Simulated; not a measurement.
# Formation energy of Au_Zn in ZnO

Au on a Zn site (Au_Zn) in ZnO (P6₃mc), in a supercell of 72 atoms. The total energies were computed with r²SCAN. Formation energies are given with chemical potentials of the pure elements. For Zn that is the Zn-rich limit. Other conditions shift all charge states alike, by an amount that depends on the compounds of Au too. Each straight piece belongs to one charge state, whose charge is the slope; dots mark the transition levels.

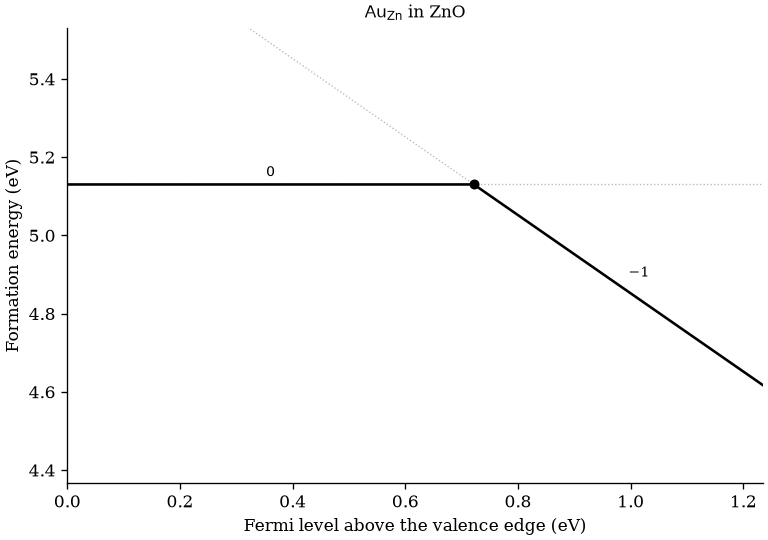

From the valence edge to the conduction edge the lowest charge state goes 0 → −1. The transition level is ε(0/−1) = 0.72 eV above the valence edge.

| charge state | formation energy at the valence edge (eV) | at the conduction edge (eV) |
| --- | --- | --- |
| 0 | 5.13 | 5.13 |
| −1 | 5.85 | 4.62 |

Charge states from +1 to −1 were run. In charge state +1 carriers would sit in a band of the host, so it is left out. Charged states carry corrections for the periodic images and the potential's zero, of up to 0.05 eV. The gap is 1.23 eV in r²SCAN, as a rule still less than the measured one. The chemical potential of Au is that of the pure element; where a compound with the host's elements holds it more firmly, the true limit is lower, which raises all these energies alike and leaves the levels alone.

Wall times in the study that this comes from, which may hold more runs than are used here, all on 4 threads of Arm Neoverse V1, shared host:

| run | level | formula | atoms | charge | k-mesh | cutoff | runs | wall time |
| --- | --- | --- | --- | --- | --- | --- | --- | --- |
| relaxation of atoms | r2SCAN | Zn35AuO36 | 72 | -1 | 1×1×1 | 500 eV | 1 | 7.3 min |
| relaxation of atoms | r2SCAN, spin-polarised | Zn35AuO36 | 72 | 0 | 1×1×1 | 500 eV | 1 | 20 min |
| relaxation of atoms | r2SCAN | Zn35AuO36 | 72 | +1 | 1×1×1 | 500 eV | 1 | 6.8 min |
| relaxation of atoms | r2SCAN, spin-polarised | Zn35AuO36 | 72 | +1 | 1×1×1 | 500 eV | 1 | 11 min |
| relaxation of atoms and bands | r2SCAN | ZnO | 4 | 0 | 3×3×2 | 500 eV | 1 | 6.9 s |
| SCF, from a saved state | r2SCAN | Zn35AuO36 | 72 | -1 | 2×2×2 | 500 eV | 1 | 3.6 min |
| SCF, from a saved state | r2SCAN, spin-polarised | Zn35AuO36 | 72 | 0 | 2×2×2 | 500 eV | 3 | 11 min each |
| SCF and fields at the nuclei, from a saved state | r2SCAN, spin-polarised | Zn35AuO36 | 72 | 0 | 2×2×2 | 500 eV | 1 | 9.3 min |
| SCF, from a saved state | r2SCAN | Zn35AuO36 | 72 | +1 | 2×2×2 | 500 eV | 1 | 3.6 min |
| SCF and fields at the nuclei, from a saved state | r2SCAN, spin-polarised | Zn35AuO36 | 72 | +1 | 2×2×2 | 500 eV | 1 | 7.7 min |
| SCF and bands | r2SCAN | ZnO | 4 | 0 | 6×6×4 | 500 eV | 1 | 5.5 s |
| place-levels (post-processing) | r2SCAN | Zn35AuO36 | 72 | 0 | – | – | 1 | 0.54 s |

Each time is that of one step. Some steps read the files of earlier runs, which need not all be listed here.
